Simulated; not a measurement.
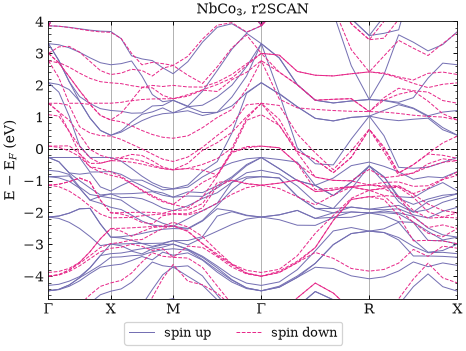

Band structure. Energies are counted from the Fermi level. The path has few k points, so lines between them are rough.

What lattice type does the k path imply?

Answer. A simple cubic lattice: the path Γ–X–M–Γ–R–X runs through the special points of its Brillouin zone.

Calculation on NbCo3, space group Pm-3m (No. 221), 4 atoms in the cell; cubic a = 3.614 Å.

r2SCAN, all-electron LAPW, collinear spin, no spin-orbit coupling, 7×7×7 k mesh, Fermi-Dirac smearing of 0.05 eV.

Does this material conduct, going by its bands?

Answer. A metal: bands cross the Fermi level along this path.

Which levels at Γ lie nearest to the Fermi level?

Answer. At Γ the nearest levels lie 0.27 eV below and 0.08 eV above the Fermi level.

The run ends ferrimagnetic, with 1.80 μB a cell. The magnetic state is the one that this start led to; another may lie lower. The k mesh is thin for a metal, so its Fermi level is uncertain. The cell comes from a database of computed structures, and whether it is the stable form of this composition wasn't checked. Bands are joined in order of energy, so crossings between the computed points show as kinks or gaps.

Time and hardware: the r2SCAN band structure behind this (4 atoms in its input) needed 32 s of wall time on 4 threads of Intel Xeon Platinum 8375C (Ice Lake), with a peak memory of 0.9 GiB. The command was `dft run input.yaml --threads 4 --pin off --max-ram 12288MiB --backend cpu --events-out ev --progress --plain --runs-dir out`. The host was shared, and the program was a development build.
